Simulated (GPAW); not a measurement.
Two runs for the O K edge of atom 2 in MnH2O2 (Cm). Run A: GPAW, LDA + U (Mn 5 eV), full core hole (charged cell), 15-atom cell with 5.7 Å between holes, 3×3×3 k points, dipole transitions, Gaussian full width 0.9 eV up to 4 eV, rising linearly to 3.5 eV at 25 eV. Run B differs in one choice.

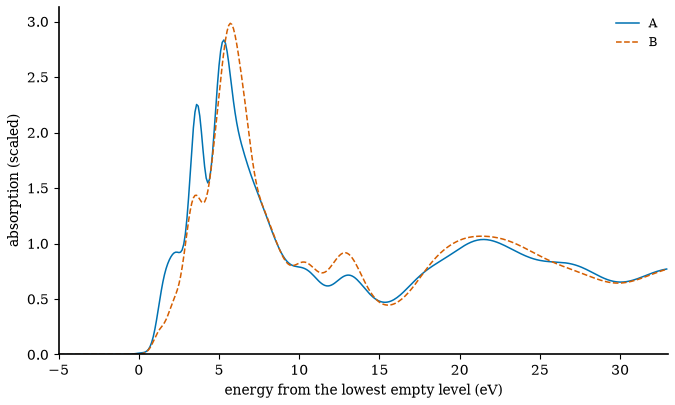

Energy from the lowest empty level; intensity scaled to a mean of 1 over the first 20 eV.

Q: What was changed?
a) the size of the supercell
b) the volume of the cell
c) the plane-wave cutoff
d) the broadening

(a): run B changes the supercell atoms from 15 to 5, and the k mesh follows the cell. Against the first run the r.m.s. difference is 20 %. The highest intensity below 16 eV goes from 5.3 eV (2.83) to 5.7 eV (2.98). Other settings could leave a like mark; this is the one that was changed.

What the underlying runs cost (GPAW, LDA+U, spin-polarised, MnH2O2, cutoff 500 eV), all on 4 MPI ranks of Intel Xeon Platinum 8488C (Sapphire Rapids), shared host:

| run | atoms | k-mesh | spectrum's k-mesh | empty bands | core hole | wall time |
| --- | --- | --- | --- | --- | --- | --- |
| SCF | 5 | 9×9×6 | – | – | – | 32 s |
| core-level spectrum | 15 | 3×3×3 | 3×3×3 | 97 | FCH | 84 s |
| core-level spectrum (altered settings) | 5 | 4×4×3 | 5×5×3 | 35 | FCH | 36 s |

[Hosts, paths, dates, database ids (printed as entryN), source tags and the programs' standing remarks are cut or masked in the printed files.]

[Lists of maxima count a maximum above −3 eV only where it reaches 4 % of the highest in the window and stands out from its surroundings by 2 % of it (1.5 % where it reaches 55 %); shoulders and weaker maxima are passed over, and of the rest the first, up to two pre-edge ones and the few strongest are named.]
